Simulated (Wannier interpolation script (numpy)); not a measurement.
# Where the Berry curvature of ZrTi sits

ZrTi in the hexagonal space group P6̄m2; a = 3.109 Å and c = 4.920 Å. PBE with spin–orbit coupling in Quantum ESPRESSO; Wannier functions on 5 × 5 × 3 k-points give the curvature at any point between. The map shows the z component of the Berry curvature of the filled states on the plane through Γ at right angles to z, over one repeat of the reciprocal lattice. Here x lies along a and z along c.

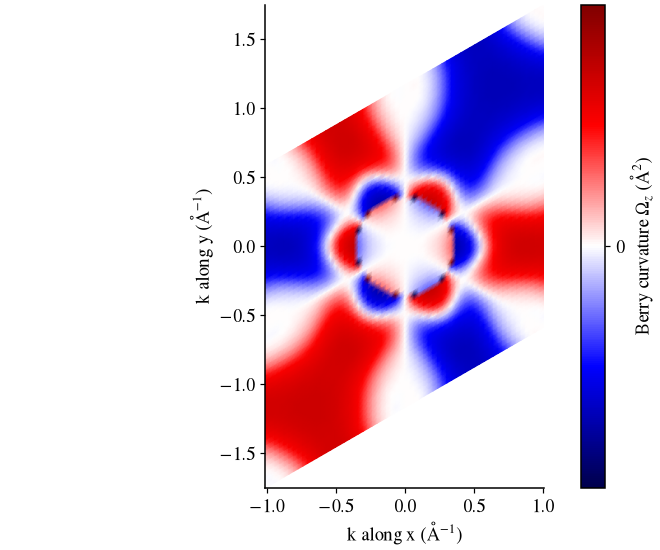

Half of the total size of the curvature sits on 21 % of the points. Sampled on 61 × 61 points, the values run from −9.6 to 9.6 Å², and the colour scale is logarithmic away from zero. The points lie 0.039 Å⁻¹ apart; finer structure doesn't show, so thin lines can break up into dashes, and the extremes depend on the spacing. The crystal isn't magnetic, so the curvature at −k is the negative of that at k and the sum over the zone vanishes: there is no anomalous Hall effect. The run says nothing on whether this crystal structure is the stable one.

Unless a measurement is named, the values are calculated.

Wall times in the study that this comes from, which may hold more runs than are used here (PBE, spin-orbit, ZrTi, 2 atoms, cutoff 966 eV), on shared hosts:

| program | run | k-mesh | hardware | wall time |
| --- | --- | --- | --- | --- |
| Quantum ESPRESSO's pw.x | SCF | 8×8×4 | 4 MPI ranks of Arm Neoverse V1 | 36 s |
| Quantum ESPRESSO's pw.x | states at fixed density | 5×5×3 | 4 MPI ranks of Arm Neoverse V1 | 2.2 min |
| Wannier interpolation script | sums over meshes up to 90×90×54 | 5×5×3 | 4 threads of Arm Neoverse V1 | 76 s |

Each time is that of one step. Some steps read the files of earlier runs, which need not all be listed here.
